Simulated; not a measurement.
**CHGaP (sextet): trial inputs and their diagnosis**

3 inputs are run for CHGaP (sextet) as typed; the log has to tell whether the result can be used and what must change.

Computed with an electronic-structure code, Gaussian basis. Level: the settings change from run to run.

26 further runs of the same task are left out: 1 for a known fault of the program, 14 that didn't finish, 11 set aside as unsound or not needed.

## 1. The geometry

The geometry is a PBE0/def2-TZVP stationary point (not a proven minimum) of the parent state, kept for this charge and spin. No spin-orbit coupling is included. The filled d shell of Ga may be among the frozen orbitals whatever the setting's name suggests; the logs give the count.

4 atoms, charge 0, spin multiplicity 6.

Atoms are counted from 1 here; the program's logs count them from 0.

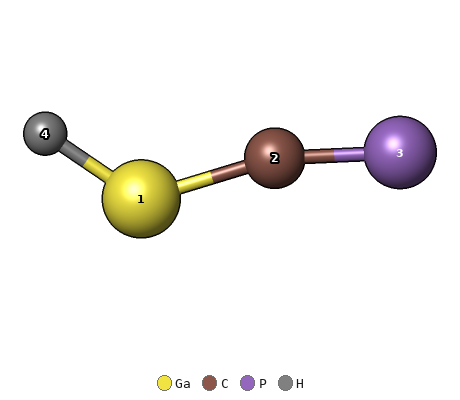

The structure; gallium yellow, carbon brown, phosphorus purple, hydrogen grey; atoms are numbered from 1 in the order of the file.

## 2. Attempt 1

The input, in.yaml:

```yaml
crystal:
  periodic: [false, false, false]
  atoms:
    - {symbol: Ga, position_ang: [0.000001, -0.343840, 1.074099]}
    - {symbol: C, position_ang: [0.000008, -0.097288, -0.797987]}
    - {symbol: P, position_ang: [-0.000001, -0.300567, -2.483454]}
    - {symbol: H, position_ang: [-0.000008, 0.741696, 2.207342]}
basis:
  gaussian: {orbitals: cc-pVDZ, point_charges: [{charge: -1.00, position_ang: [4.072, 0.202, -0.187]}]}
magnetization: {spin_polarized: true, initial_magnetization: 6}
hamiltonian: {xc: {name: PBE0}}
correlation: {method: bccd_t, electrons: outside_noble_gas}
accuracy: high
scf: {lower_state_search: off}
output: {forces: true}
```

On the command line:

```sh
$ dft run in.yaml --threads 1 --pin off --events-out ev --progress --plain --max-ram 2393MiB
```

Output:

```text
Error: a molecule whose nuclei and cores have a total charge of 53 cannot have a net charge of 0 together with 6 unpaired electrons
```

Wall time 0.03 s (1 thread of Arm Neoverse V2, shared host).

What is wrong: The run was refused. The number of unpaired electrons doesn't fit the electron count. To mend it, make charge and initial_magnetization agree.

## 3. Attempt 2

The input, in.yaml:

```yaml
crystal:
  periodic: [false, false, false]
  atoms:
    - {symbol: Ga, position_ang: [0.000001, -0.343840, 1.074099]}
    - {symbol: C, position_ang: [0.000008, -0.097288, -0.797987]}
    - {symbol: P, position_ang: [-0.000001, -0.300567, -2.483454]}
    - {symbol: H, position_ang: [-0.000008, 0.741696, 2.207342]}
basis:
  gaussian: {orbitals: cc-pVDZ}
magnetization: {spin_polarized: false, initial_magnetization: 5}
correlation: {method: sc_nevpt2, electrons: outside_noble_gas, active_space: {window: {electrons: 2, orbitals: 1}}}
accuracy: high
```

Same command.

Output:

```text
Functional definition: HF
  name "HF"
  cite "Fock, Z. Phys. 61, 126 (1930) doi:10.1007/BF01340294"
  parent pbe
  exchange = exact_x
  correlation = 0
1322 factors; integrals over basis functions are off by at most 4.4e-9 eV
mean field evaluation 1: about -62643.9516 eV, gradient 1.1e1 eV
mean field evaluation 2: about -62643.9631 eV, gradient 1.1e1 eV
mean field evaluation 4: about -62645.7731 eV, gradient 1.7e0 eV
mean field evaluation 8: about -62645.8464 eV, gradient 2.0e-1 eV
mean field evaluation 16: about -62645.8491 eV, gradient 2.4e-8 eV
mean field -62645.84910516 eV, -2302.1924917328 hartree, gradient 2.4e-8 eV, S^2 8.750000; 0 other end points of the search recorded, 0 dependent functions left out
reference -62645.84910516 eV, -2302.1924917328 hartree; 29, 24 occupied and 35, 40 virtual orbitals, 1322 factors
Error: 2 electrons in 1 orbitals form no window around the highest filled level of the reference
```

Wall time 2.1 s (1 thread of Arm Neoverse V2, shared host).

Diagnosis: The run stopped with an error. The active window can't be built from these electrons and orbitals. Fix: choose counts that fit the spin, the electrons and the basis.

## 4. Attempt 3

The input, in.yaml:

```yaml
crystal:
  periodic: [false, false, false]
  atoms:
    - {symbol: Ga, position_ang: [0.000001, -0.343840, 1.074099]}
    - {symbol: C, position_ang: [0.000008, -0.097288, -0.797987]}
    - {symbol: P, position_ang: [-0.000001, -0.300567, -2.483454]}
    - {symbol: H, position_ang: [-0.000008, 0.741696, 2.207342]}
basis:
  gaussian: {orbitals: cc-pVDZ}
magnetization: {spin_polarized: false, initial_magnetization: 9}
correlation: {method: bccd_t, electrons: outside_noble_gas}
scf: {lower_state_search: off}
output: {forces: true}
```

The command is unchanged.

Output:

```text
Functional definition: HF
  name "HF"
  cite "Fock, Z. Phys. 61, 126 (1930) doi:10.1007/BF01340294"
  parent pbe
  exchange = exact_x
  correlation = 0
these checks for a lower state are left out or cut short: starts, cluster_reference, orbital_swaps, neighbouring_geometries, increment
693 factors; integrals over basis functions are off by at most 8.8e-4 eV
mean field evaluation 1: about -62630.5950 eV, gradient 1.6e1 eV
mean field evaluation 2: about -62630.6783 eV, gradient 1.6e1 eV
mean field evaluation 4: about -62633.6687 eV, gradient 3.1e0 eV
mean field evaluation 8: about -62633.8507 eV, gradient 7.6e-1 eV
mean field evaluation 16: about -62633.9119 eV, gradient 3.0e-2 eV
mean field -62633.91198906 eV, -2301.7538108077 hartree, gradient 2.9e-6 eV, S^2 24.750000; 0 other end points of the search recorded, 0 dependent functions left out
20 core orbitals not correlated: weight in the atoms' cores, before any rotation towards them, 0.984 or more for the frozen orbitals, at most 0.013 for the correlated occupied ones
reference -62633.91198906 eV, -2301.7538108077 hartree; 11, 2 occupied and 33, 42 virtual orbitals, 693 factors
second order -4.38215270 eV of doubles, -0.13029423 eV of singles
cycle   1  -5.10440309 eV  change   -5.9e-1 eV  update   7.4e-2
cycle   2  -5.33822327 eV  change   -2.3e-1 eV  update   3.8e-2
cycle   3  -5.38561882 eV  change   -4.7e-2 eV  update   2.7e-2
cycle   4  -5.39797174 eV  change   -1.2e-2 eV  update   1.8e-2
cycle   5  -5.39998674 eV  change   -2.0e-3 eV  update   1.1e-2
cycle   6  -5.39976764 eV  change    2.2e-4 eV  update   6.9e-3
cycle   7  -5.40246910 eV  change   -2.7e-3 eV  update   4.3e-3
cycle   8  -5.40282137 eV  change   -3.5e-4 eV  update   2.1e-3
cycle   9  -5.40212504 eV  change    7.0e-4 eV  update   8.9e-4
cycle  10  -5.40218239 eV  change   -5.7e-5 eV  update   3.5e-4
cycle  11  -5.40228976 eV  change   -1.1e-4 eV  update   1.3e-4
cycle  12  -5.40229027 eV  change   -5.0e-7 eV  update   4.4e-5
cycle  13  -5.40225389 eV  change    3.6e-5 eV  update   1.7e-5
cycle  14  -5.40224774 eV  change    6.2e-6 eV  update   7.6e-6
cycle  15  -5.40225211 eV  change   -4.4e-6 eV  update   3.5e-6
cycle  16  -5.40225168 eV  change    4.3e-7 eV  update   1.6e-6
cycle  17  -5.40225162 eV  change    6.1e-8 eV  update   6.7e-7
cycle  18  -5.40225126 eV  change    3.6e-7 eV  update   3.0e-7
perturbative correction -0.21314636 eV, -0.0078329842 hartree
the calculation of the forces begins
Total energy: -62639.52738668 eV, -2301.9601728640 hartree
Atom 0 at     0.000001    -0.343840     1.074099 Å, force     0.000003    -3.697925     1.850283 eV/Å
Atom 1 at     0.000008    -0.097288    -0.797987 Å, force     0.000082     2.051278     5.449810 eV/Å
Atom 2 at    -0.000001    -0.300567    -2.483454 Å, force    -0.000059    -1.406627   -10.750587 eV/Å
Atom 3 at    -0.000008     0.741696     2.207342 Å, force    -0.000026     3.053274     3.450494 eV/Å
Dipole moment:    -0.000001     0.233314    -0.554282 e Å
Checks for a lower state left out: starts, cluster_reference, orbital_swaps, neighbouring_geometries, increment
```

Wall time 8.5 s (1 thread of Arm Neoverse V2, shared host); peak memory 0.29 GiB.

What is wrong: The run converged, which proves nothing about the input. Far too many unpaired electrons are asked for. Its energy belongs to the state of multiplicity 10, not to the sextet that was meant. Fix: set initial_magnetization to that of the wanted state.

## 5. How the runs ended

| attempt | level | ended | cause | time |
| --- | --- | --- | --- | --- |
| 1 | BCCD(T)/cc-pVDZ | refused | the number of unpaired electrons doesn't fit the electron count | 0.03 s |
| 2 | NEVPT2(2,1)/cc-pVDZ | stopped by an error | the active window can't be built from these electrons and orbitals | 2.1 s |
| 3 | BCCD(T) on ROHF/cc-pVDZ | converged | far too many unpaired electrons are asked for | 8.5 s |

1 refused, 1 stopped by an error, 1 converged. The input that converges on a wrong geometry or spin is the dangerous one: no error points at it, so geometry and ⟨S²⟩ have to be checked.
